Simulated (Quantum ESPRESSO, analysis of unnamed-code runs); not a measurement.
# Vibrations at F_O in SnO2 (P4_2/mnm) from displaced atoms (Quantum ESPRESSO)

Aim: the highest vibrational modes at F_O in SnO2 (P4_2/mnm), charge −1, from forces under small displacements. Model: a cell of 72 host atoms with 1 O taken out and 1 F put in.

Main program and level: Quantum ESPRESSO 7.5; Quantum ESPRESSO plane-wave DFT, PBE, GBRV 1.5 PBE potentials; relaxation and finite-displacement force constants of a defect supercell.

## 1. Set-up

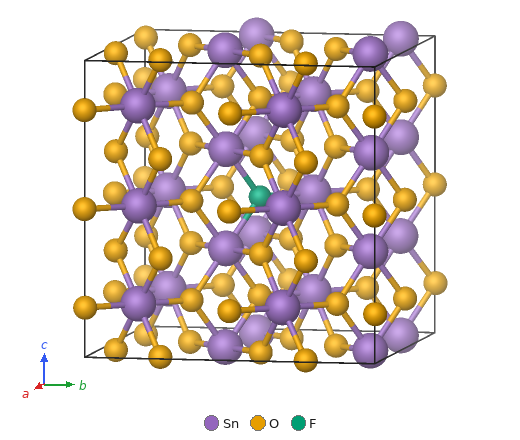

The cell as given, slightly off an axis (tin purple, oxygen orange, fluorine teal). Bonds to atoms that aren't drawn are left out. Some periodic images of atoms are drawn too.

The cell holds 72 atoms: 24 Sn, 47 O and 1 F. Cell: a = 9.635 Å, b = 9.635 Å, c = 9.709 Å, α = 90.0°, β = 90.0°, γ = 90.0°. It derives from SnO2. Nearest the centre at fractional (0.403, 0.597, 0.500): F28 at 0.01 Å, Sn62 at 2.09 Å, Sn25 at 2.09 Å, Sn68 at 2.10 Å, O45 at 2.65 Å, O71 at 2.94 Å, O12 at 2.95 Å, O35 at 2.95 Å. The cell carries charge −1.

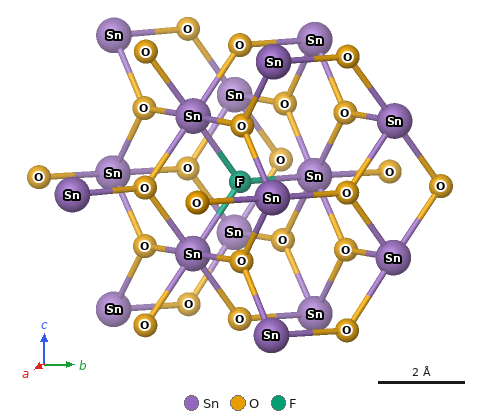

The atoms within 5 Å of the centre.

The host's cell was relaxed beforehand at this level; the supercell's shortest repeat is 9.6 Å, and it is sampled at the zone centre.

## 2. Relaxation

Harmonic modes want a structure without forces; the start is slightly displaced and has no symmetry.

pw.in

```
&CONTROL
  calculation = 'relax'
  prefix = 'pwscf'
  outdir = './tmp'
  pseudo_dir = './pseudo'
  tprnfor = .true.
  disk_io = 'low'
  nstep = 90
  forc_conv_thr = 0.00047
  etot_conv_thr = 0.0001
/
&SYSTEM
  ibrav = 0
  nat = 72
  ntyp = 3
  ecutwfc = 45
  ecutrho = 360
  nbnd = 321
  occupations = 'smearing'
  smearing = 'fd'
  degauss = 0.00073499
  tot_charge = -1
  nosym = .true.
/
&ELECTRONS
  conv_thr = 7d-08
  electron_maxstep = 100
  mixing_beta = 0.5
/
&IONS
  ion_dynamics = 'bfgs'
/
ATOMIC_SPECIES
Sn   118.7100 sn_pbe_v1.4.uspp.F.UPF
O     15.9990 o_pbe_v1.2.uspp.F.UPF
F     18.9984 f_pbe_v1.4.uspp.F.UPF
CELL_PARAMETERS angstrom
   9.6352596143    0.0000000000    0.0000000000
   0.0000000000    9.6352596143    0.0000000000
   0.0000000000    0.0000000000    9.7089986601
ATOMIC_POSITIONS angstrom
Sn     2.4088333559    2.4132960866    1.6140543755
Sn    -0.0133588776   -0.0068200618   -0.0148746983
O      0.9331683054    3.9054668845    1.6107833456
[... 3 atom lines left out ...]
Sn     2.3802965625    2.3894718375    4.8268733045
[... 1 atom line left out ...]
O      0.9346174177    3.8825596916    4.8167479344
O      3.8772832624    0.9315386372    4.8561989648
[... 1 atom line left out ...]
O      3.3289484963    3.3569945343    3.2242198666
[... 2 atom lines left out ...]
O      0.9138903140    3.8865057592    8.1112145681
[... 2 atom lines left out ...]
O      3.3230917214    3.3421987984    6.4813161171
Sn     2.4059831717    7.2366883647    1.6171686835
[... 2 atom lines left out ...]
O      3.8675557379    5.7412064346    1.6152235038
[... 2 atom lines left out ...]
Sn     2.4018673556    7.2249854068    4.8733545547
Sn     0.0103410585    4.8127216059    3.2308042483
O      0.9285132204    8.7258464040    4.8480789559
F      3.8808084500    5.7551847945    4.8526877734
O      1.4735894888    6.2774675522    3.2361600647
O      3.3344273366    8.1762027787    3.2461292142
Sn     2.4084527494    7.2364704261    8.0857341735
Sn     0.0157818954    4.8175488137    6.4814165087
[... 1 atom line left out ...]
O      3.8548337216    5.7453288054    8.0773333026
O      1.4790095442    6.3278499088    6.4601899257
O      3.3317219011    8.1617919213    6.4800609728
[... 2 atom lines left out ...]
O      5.7504252612    3.8695463865    1.6220640299
[... 3 atom lines left out ...]
Sn     7.1945162051    2.4215140314    4.8283078829
Sn     4.8289808847   -0.0126824555    3.2480177530
O      5.7518602266    3.8623111317    4.8732365613
[... 4 atom lines left out ...]
Sn     4.8153184936    0.0144888243    6.4728656423
O      5.7394799056    3.8804633769    8.0824287510
[... 5 atom lines left out ...]
O      5.7495442997    8.7040650906    1.6068817713
[... 3 atom lines left out ...]
Sn     7.2198275327    7.2188252962    4.8639505689
Sn     4.8131017931    4.8153581524    3.2366662100
O      5.7675435833    8.7132011276    4.8602383341
O      8.6945398921    5.7291664277    4.8687422790
O      6.3086752664    6.2920679334    3.2444611443
[... 2 atom lines left out ...]
Sn     4.8305556533    4.8250387883    6.4857700601
O      5.7780810831    8.7252601451    8.0736545631
[... 1 atom line left out ...]
O      6.2939924785    6.3067744715    6.4480088131
O      8.1270611553    8.1626003474    6.4733315617
K_POINTS gamma
```

Command:

```bash
$ OMP_NUM_THREADS=1 mpirun -n 4 pw.x -in pw.in > pw.out
```

The log of the run:

```text
[shortened: banners, details of potentials and solvers, and blank lines are left out]
     gamma-point specific algorithms are used
     one sub-group per band group will be used
     scalapack distributed-memory algorithm (size of sub-group:  2*  2 procs)
     bravais-lattice index     =            0
     lattice parameter (alat)  =      18.2080  a.u.
     unit-cell volume          =    6082.7208 (a.u.)^3
     number of atoms/cell      =           72
     number of atomic types    =            3
     number of electrons       =       626.00
     number of Kohn-Sham states=          321
     kinetic-energy cutoff     =      45.0000  Ry
     charge density cutoff     =     360.0000  Ry
     scf convergence threshold =      7.0E-08
     mixing beta               =       0.5000
     number of iterations used =            8  plain     mixing
     energy convergence thresh.=      1.0E-04
     force convergence thresh. =      4.7E-04
     Exchange-correlation=  SLA  PW   PBX  PBC
                           (   1   4   3   4   0   0   0)
     nstep                     =           90
     crystal axes: (cart. coord. in units of alat)
               a(1) = (   1.000000   0.000000   0.000000 )
               a(2) = (   0.000000   1.000000   0.000000 )
               a(3) = (   0.000000   0.000000   1.007653 )
     PseudoPot. # 1 for Sn read from file:
     sn_pbe_v1.4.uspp.F.UPF
     Pseudo is Ultrasoft + core correction, Zval = 14.0
[...]
PseudoPot. # 2 for O  read from file:
     o_pbe_v1.2.uspp.F.UPF
     Pseudo is Ultrasoft + core correction, Zval =  6.0
[...]
PseudoPot. # 3 for F  read from file:
     f_pbe_v1.4.uspp.F.UPF
     Pseudo is Ultrasoft, Zval =  7.0
     atomic species   valence    mass     pseudopotential
     Sn               14.00   118.71000     Sn( 1.00)
     O                 6.00    15.99900     O ( 1.00)
     F                 7.00    18.99840     F ( 1.00)
     No symmetry found
     site n.     atom                  positions (alat units)
         1        Sn     tau(   1) = (   0.2500019   0.2504651   0.1675154  )
         2        Sn     tau(   2) = (  -0.0013865  -0.0007078  -0.0015438  )
         3        O      tau(   3) = (   0.0968493   0.4053307   0.1671759  )
         4        O      tau(   4) = (   0.4022784   0.0975183   0.1684978  )
[...]
number of k points=     1  Fermi-Dirac smearing, width (Ry)=  0.0007
                       cart. coord. in units 2pi/alat
        k(    1) = (   0.0000000   0.0000000   0.0000000), wk =   2.0000000
     Dense  grid:   350772 G-vectors     FFT dimensions: ( 120, 120, 120)
     Smooth grid:   124002 G-vectors     FFT dimensions: (  80,  80,  80)
     Check: negative core charge=   -0.000001
     starting charge     600.9988, renormalised to     626.0000
     Self-consistent Calculation
     iteration #  1     ecut=    45.00 Ry     beta= 0.50
     total energy              =   -5382.70199339 Ry
     estimated scf accuracy    <      20.85956267 Ry
     iteration #  2     ecut=    45.00 Ry     beta= 0.50
     total energy              =   -5388.72556756 Ry
     estimated scf accuracy    <       3.63172493 Ry
     iteration #  3     ecut=    45.00 Ry     beta= 0.50
     total energy              =   -5389.19680292 Ry
     estimated scf accuracy    <       0.23316111 Ry
[...]
[... 109 further cycles ...]
[...]
estimated scf accuracy    <       0.00000003 Ry
     iteration #  5     ecut=    45.00 Ry     beta= 0.50
     total energy              =   -5389.32279249 Ry
     estimated scf accuracy    <          8.1E-09 Ry
     iteration #  6     ecut=    45.00 Ry     beta= 0.50
     total energy              =   -5389.32279249 Ry
     estimated scf accuracy    <          9.8E-10 Ry
     iteration #  7     ecut=    45.00 Ry     beta= 0.50
     End of self-consistent calculation
          k = 0.0000 0.0000 0.0000 ( 15552 PWs)   bands (ev):
   -14.9147 -12.2249 -12.1493 -12.1190 -12.0523 -12.0520 -12.0507 -11.9644
   -11.9436 -11.9403 -11.9352 -11.9122 -11.8885 -11.8788 -11.8678 -11.8438
   -11.8347 -11.8333 -11.8034 -11.7843 -11.7708 -11.7655 -11.7446 -11.7442
   -11.7391 -11.7204 -11.6509 -11.6312 -11.6017 -11.5987 -11.5588 -11.5089
[...]
13.1931
     the Fermi energy is     9.7546 ev
!    total energy              =   -5389.32279249 Ry
     estimated scf accuracy    <          2.4E-10 Ry
     smearing contrib. (-TS)   =      -0.00000000 Ry
     internal energy E=F+TS    =   -5389.32279249 Ry
     The total energy is F=E-TS. E is the sum of the following terms:
     one-electron contribution =   -1671.78729306 Ry
     hartree contribution      =    1314.65723849 Ry
     xc contribution           =   -1391.89445511 Ry
     ewald contribution        =   -3640.29828282 Ry
     convergence has been achieved in   7 iterations
     Forces acting on atoms (cartesian axes, Ry/au):
     atom    1 type  1   force =    -0.00016240    0.00009522   -0.00015508
     atom    2 type  1   force =    -0.00017641    0.00017832    0.00005644
     atom    3 type  2   force =     0.00007432   -0.00023446    0.00018252
     atom    4 type  2   force =    -0.00001680   -0.00012567    0.00011471
[...]
Total force =     0.002345     Total SCF correction =     0.000058
     Energy error            =      1.4E-05 Ry
     Gradient error          =      5.8E-04 Ry/Bohr
     number of scf cycles    =  15
     number of bfgs steps    =  14
     energy             old  =   -5389.3227789591 Ry
     energy             new  =   -5389.3227924932 Ry
     CASE: energy            _new < energy            _old
     new trust radius        =       0.0016866576 bohr
     new conv_thr            =       0.0000000007 Ry
ATOMIC_POSITIONS (angstrom)
Sn               2.4011358841        2.4120121400        1.6152557043
Sn               0.0241302168       -0.0286090140       -0.0015682041
O                0.9366922591        3.8927421241        1.6212532243
O                3.8714827130        0.9347492530        1.6224733503
[...]
Check: negative core charge=   -0.000001
     Self-consistent Calculation
     iteration #  1     ecut=    45.00 Ry     beta= 0.50
     total energy              =   -5389.32279913 Ry
     estimated scf accuracy    <       0.00000411 Ry
     iteration #  2     ecut=    45.00 Ry     beta= 0.50
     total energy              =   -5389.32279958 Ry
     estimated scf accuracy    <       0.00000054 Ry
     iteration #  3     ecut=    45.00 Ry     beta= 0.50
     total energy              =   -5389.32279971 Ry
     estimated scf accuracy    <       0.00000013 Ry
     iteration #  4     ecut=    45.00 Ry     beta= 0.50
     total energy              =   -5389.32279974 Ry
     estimated scf accuracy    <       0.00000001 Ry
     iteration #  5     ecut=    45.00 Ry     beta= 0.50
     total energy              =   -5389.32279974 Ry
     estimated scf accuracy    <          3.8E-09 Ry
     iteration #  6     ecut=    45.00 Ry     beta= 0.50
     End of self-consistent calculation
          k = 0.0000 0.0000 0.0000 ( 15552 PWs)   bands (ev):
   -14.9128 -12.2248 -12.1497 -12.1189 -12.0528 -12.0517 -12.0505 -11.9646
   -11.9438 -11.9402 -11.9355 -11.9119 -11.8887 -11.8789 -11.8680 -11.8438
   -11.8346 -11.8334 -11.8035 -11.7843 -11.7707 -11.7654 -11.7448 -11.7446
   -11.7391 -11.7201 -11.6508 -11.6312 -11.6017 -11.5983 -11.5589 -11.5090
[...]
13.1929
     the Fermi energy is     9.7547 ev
!    total energy              =   -5389.32279975 Ry
     estimated scf accuracy    <          4.3E-10 Ry
     smearing contrib. (-TS)   =      -0.00000000 Ry
     internal energy E=F+TS    =   -5389.32279975 Ry
     The total energy is F=E-TS. E is the sum of the following terms:
     one-electron contribution =   -1671.79824668 Ry
     hartree contribution      =    1314.66292576 Ry
     xc contribution           =   -1391.89469966 Ry
     ewald contribution        =   -3640.29277916 Ry
     convergence has been achieved in   6 iterations
     Forces acting on atoms (cartesian axes, Ry/au):
     atom    1 type  1   force =    -0.00015320    0.00011368   -0.00000106
     atom    2 type  1   force =    -0.00011537    0.00012528    0.00000051
     atom    3 type  2   force =     0.00009111   -0.00027310    0.00006855
     atom    4 type  2   force =    -0.00006223   -0.00003997   -0.00000124
[...]
Total force =     0.001724     Total SCF correction =     0.000086
     Energy error            =      7.3E-06 Ry
     Gradient error          =      3.2E-04 Ry/Bohr
     bfgs converged in  16 scf cycles and  15 bfgs steps
     (criteria: energy <  1.0E-04 Ry, force <  4.7E-04 Ry/Bohr)
     End of BFGS Geometry Optimization
     Final energy             =   -5389.3227997453 Ry
Begin final coordinates
ATOMIC_POSITIONS (angstrom)
Sn               2.4011358841        2.4120121400        1.6152557043
Sn               0.0241302168       -0.0286090140       -0.0015682041
O                0.9366922591        3.8927421241        1.6212532243
O                3.8714827130        0.9347492530        1.6224733503
[...]
End final coordinates
   JOB DONE.
```

Wall time 19 min (4 MPI ranks of Arm Neoverse V1, shared host); peak memory 2.1 GiB.

Relaxation path:

```
step  energy less that of the first step (eV)
   0                                   0.0000
   1                                  -0.7507
   2                                  -0.9248
   3                                  -1.0016
   4                                  -1.0288
   5                                  -1.0417
   6                                  -1.0495
   7                                  -1.0539
   8                                  -1.0569
   9                                  -1.0587
  10                                  -1.0597
  11                                  -1.0604
  12                                  -1.0608
  13                                  -1.0612
  14                                  -1.0613
  15                                  -1.0614
```

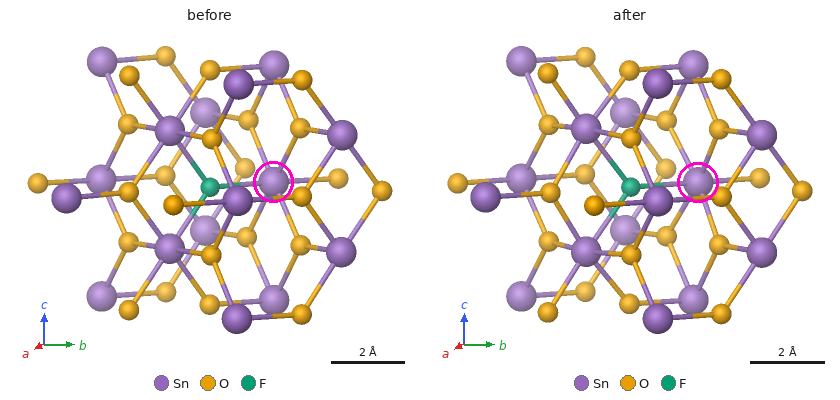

Before and after: the atoms that start within 5 Å of the centre. Sn25, which moves most, is ringed if it is among them.

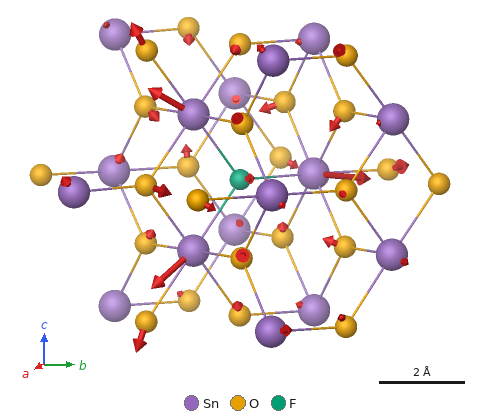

Displacements in the relaxation near the centre, exaggerated; the longest in the cell stands for 0.15 Å.

The atoms that moved most (Å):

```csv
atom,dx,dy,dz,length
Sn25,-0.102,0.108,-0.020,0.150
Sn62,0.079,-0.077,-0.077,0.134
Sn68,0.061,-0.086,0.061,0.122
O51,0.037,-0.025,0.062,0.077
O39,0.025,-0.015,-0.061,0.068
O27,-0.052,0.031,0.005,0.061
Sn8,-0.029,0.046,-0.019,0.058
O45,-0.028,0.045,-0.020,0.057
```

First to last step the energy falls by 1.061 eV; the largest move, 0.15 Å, is that of Sn25.

## 3. Displaced atoms

Forces at +u and −u give one row of force constants by a central difference; the threshold is tighter, since small differences of forces are read.

4 atoms, the light atom and those nearest to it (Sn25, F28, Sn62 and Sn68) are moved by ±0.015 Å along x, y and z, one at a time: 24 runs. The first:

pw.in

```
&CONTROL
  calculation = 'scf'
  prefix = 'pwscf'
  outdir = './tmp'
  pseudo_dir = './pseudo'
  tprnfor = .true.
  disk_io = 'low'
/
&SYSTEM
  ibrav = 0
  nat = 72
  ntyp = 3
  ecutwfc = 45
  ecutrho = 360
  nbnd = 321
  occupations = 'smearing'
  smearing = 'fd'
  degauss = 0.00073499
  tot_charge = -1
  nosym = .true.
/
&ELECTRONS
  conv_thr = 1d-09
  electron_maxstep = 100
  mixing_beta = 0.5
  startingpot = 'file'
  startingwfc = 'file'
/
ATOMIC_SPECIES
Sn   118.7100 sn_pbe_v1.4.uspp.F.UPF
O     15.9990 o_pbe_v1.2.uspp.F.UPF
F     18.9984 f_pbe_v1.4.uspp.F.UPF
CELL_PARAMETERS angstrom
   9.6352596143    0.0000000000    0.0000000000
   0.0000000000    9.6352596143    0.0000000000
   0.0000000000    0.0000000000    9.7089986601
ATOMIC_POSITIONS angstrom
Sn     2.4011358841    2.4120121400    1.6152557043
Sn     0.0241302168   -0.0286090140   -0.0015682041
[... 22 atom lines left out ...]
Sn     2.3147003421    7.3333276049    4.8529071910
[... 2 atom lines left out ...]
F      3.8579520096    5.7730826363    4.8528801922
[... 16 atom lines left out ...]
O      5.7236943727    3.9075260346    4.8533577989
[... 16 atom lines left out ...]
Sn     4.8918067508    4.7384280029    3.1601407113
[... 5 atom lines left out ...]
Sn     4.8915054941    4.7385566820    6.5462973436
[... 2 atom lines left out ...]
O      6.2576591061    6.2851050118    6.4587511448
O      8.1487227649    8.1640902066    6.4733943462
K_POINTS gamma
```

The log of the run:

```text
[shortened: banners, details of potentials and solvers, and blank lines are left out]
[banner, memory and clock lines left out]
     gamma-point specific algorithms are used
     one sub-group per band group will be used
     bravais-lattice index     =            0
     lattice parameter (alat)  =      18.2080  a.u.
     unit-cell volume          =    6082.7208 (a.u.)^3
     number of atoms/cell      =           72
     number of atomic types    =            3
     number of electrons       =       626.00
     number of Kohn-Sham states=          321
     kinetic-energy cutoff     =      45.0000  Ry
     charge density cutoff     =     360.0000  Ry
     scf convergence threshold =      1.0E-09
     mixing beta               =       0.5000
     number of iterations used =            8  plain     mixing
     Exchange-correlation=  SLA  PW   PBX  PBC
                           (   1   4   3   4   0   0   0)
     crystal axes: (cart. coord. in units of alat)
[...]
Check: negative core charge=   -0.000001
     The initial density is read from file :
     ./tmp/pwscf.save/charge-density
     Self-consistent Calculation
     iteration #  1     ecut=    45.00 Ry     beta= 0.50
     total energy              =   -5389.30867404 Ry
     estimated scf accuracy    <       0.07960863 Ry
     iteration #  2     ecut=    45.00 Ry     beta= 0.50
[...]
total energy              =   -5389.32263526 Ry
     estimated scf accuracy    <       0.00000001 Ry
     iteration # 12     ecut=    45.00 Ry     beta= 0.50
[...]
k = 0.0000 0.0000 0.0000 ( 15552 PWs)   bands (ev):
   -14.9640 -12.2269 -12.1529 -12.1092 -12.0554 -12.0552 -12.0535 -11.9603
[...]
the Fermi energy is    11.5207 ev
!    total energy              =   -5389.32263527 Ry
     estimated scf accuracy    <          1.3E-10 Ry
[...]
convergence has been achieved in  12 iterations
     Forces acting on atoms (cartesian axes, Ry/au):
     atom    1 type  1   force =    -0.00047875    0.00016546    0.00004186
[...]
Total force =     0.014270     Total SCF correction =     0.000032
```

It took 87 s on 4 MPI ranks; peak memory 1.9 GiB; 5.8 min of CPU time.

Force on F28 when it is itself moved (eV/Å):

```csv
move,Fx,Fy,Fz
−x,0.0915,-0.0553,0.0003
+x,-0.0899,0.0513,0.0003
−y,-0.0525,0.0888,0.0003
+y,0.0541,-0.0927,0.0002
−z,-0.0006,-0.0006,0.0804
+z,-0.0005,-0.0007,-0.0798
```

The 24 runs took 35 min together.

## 4. The modes

The force constants among the moved atoms are symmetrised, corrected on the diagonal by the sum over all atoms, weighted by the masses and diagonalised.

Frequencies (cm⁻¹): 180, 184, 194, 207, 221, 230, 235, 235, 260, 285, 286, 374.

The highest, neighbours within 1.3 cm⁻¹ together:

```csv
mode (cm⁻¹),modes,mostly on,share
374,1,F28,0.97
286,1,F28,0.75
285,1,3 Sn atoms,1.00
260,1,Sn25,0.85
235,2,3 Sn atoms,0.97
230,1,2 Sn atoms,0.89
221,1,2 Sn atoms,1.00
207,1,Sn25,0.90
```

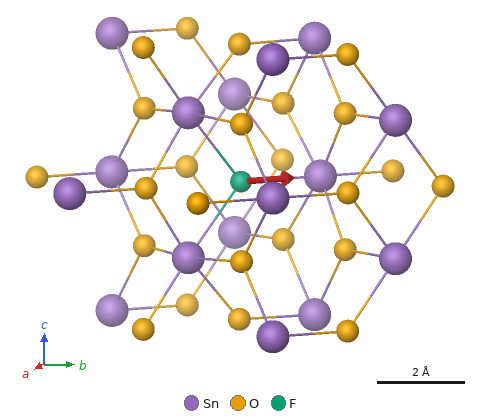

Displacements in the mode at 374 cm⁻¹; arrows are exaggerated.

## 5. Outcome

| Property | Result |
| --- | --- |
| atoms displaced | 4 |
| highest modes | 374, 286, 285, 260 cm⁻¹ |
| highest mode lies on | F28, share 0.97 |

The highest mode lies at 374 cm⁻¹, with a share of 0.97 on F28. In the relaxed cell the nearest neighbours of F28 are Sn25 at 2.21 Å, Sn62 at 2.24 Å and Sn68 at 2.24 Å. The host's spectrum isn't part of this session; modes inside it are discrete here only because the other atoms are held. The runs told in this session's steps took 54 min of wall time together, on 4 MPI ranks. Limits: harmonic modes at zero temperature, one cell at the zone centre, and PBE's own bond lengths, which move frequencies by a few per cent; hydrogen in a bridge or a short hydrogen bond is strongly anharmonic, and modes on the outer displaced atoms depend on the cut.

[Logs are printed without paths, hosts, clocks, repeated set-up lines and the standing remarks that a program may print on its own settings, such as how far it seeks lower states.]

[Hosts, paths, dates, database ids (printed as entryN), source tags and the programs' standing remarks are cut or masked in the printed files.]
